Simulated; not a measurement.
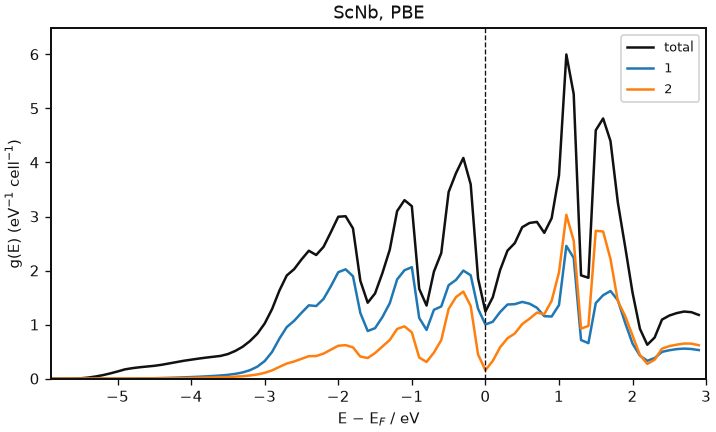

Density of states. Energies are counted from the Fermi level. The partial curves are projected on Löwdin-orthogonalised atomic shells.

The material is ScNb, space group P-6m2 (No. 187), 2 atoms in the cell.

Level of theory: DFT PBE, scalar-relativistic, plane waves, PAW, no spin polarisation, 6×6×4 k mesh, 420 eV cutoff, Gaussian smearing of 0.1 eV.

Assign each number in the legend. The candidates: Nb 4d, Sc 3d.

Answer. 1 is Nb 4d; 2 is Sc 3d.

What is the density of states at the Fermi level?

Answer. It is a metal. The density of states at the Fermi level isn't well fixed here: it changes fast, and within 0.3 eV it runs from 1.2 to 4.1 per eV and cell.

The k mesh is coarse for this system.

Cost: the PBE single point behind this (2 atoms in its input) took 3.3 s of wall time on one thread (processor not recorded). The program was a development build.
